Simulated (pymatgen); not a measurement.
# X-ray and neutron powder patterns of ZnGeAs₂

ZnGeAs₂, tetragonal, space group I4̄2d (No. 122), with a = 5.670 Å and c = 11.150 Å. The two patterns below are simulations from the same structure, for Cu Kα₁ radiation (1.5406 Å) and neutrons of 1.5402 Å (without magnetic scattering). The axis Q = 4π sin θ/λ doesn’t depend on the wavelength, so lines of the same planes stand at the same place.

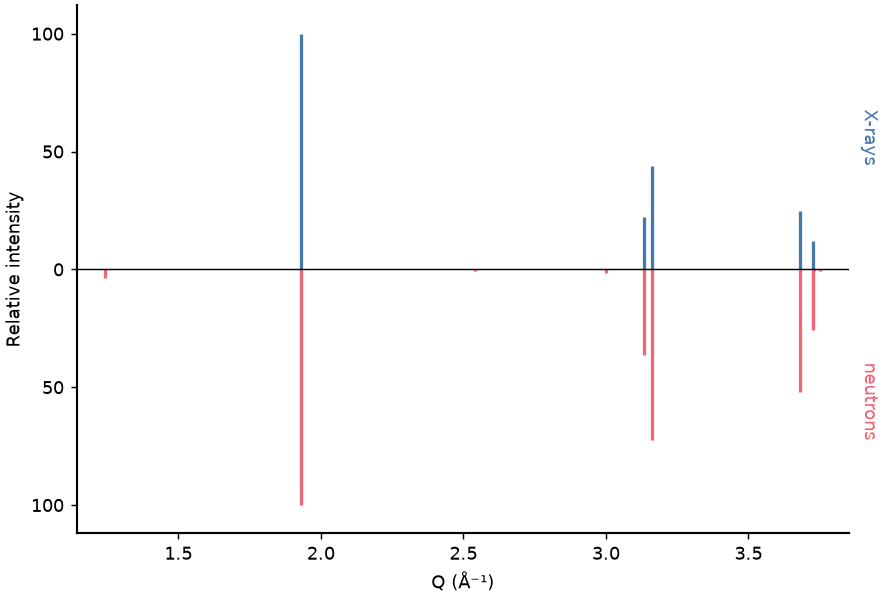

(112), at d = 3.255 Å, is the strongest line with both in the range shown. (204) goes from 44 % with X-rays to 72 % with neutrons. X-rays scatter from electrons, so As with 33 of them outweighs Zn with 30, and the atoms' scattering falls off towards high Q. Neutrons scatter from nuclei, without such a fall-off, and with scattering lengths that have nothing to do with the number of electrons: 6.6 fm for As, 8.2 fm for Ge and 5.7 fm for Zn. The X-ray pattern was computed with B factors of 1.3 to 1.4 Å², the neutron pattern with B factors of 0.8 to 1.1 Å². Both patterns are scaled to their strongest line in the range shown; lines under about 1 % are missing.

Wall times of the underlying runs (pymatgen, ZnGeAs2), all on 1 thread of Arm Neoverse V2, shared host:

| run | wall time |
| --- | --- |
| X-ray powder pattern | 1.3 s |
| neutron powder pattern | 1.3 s |
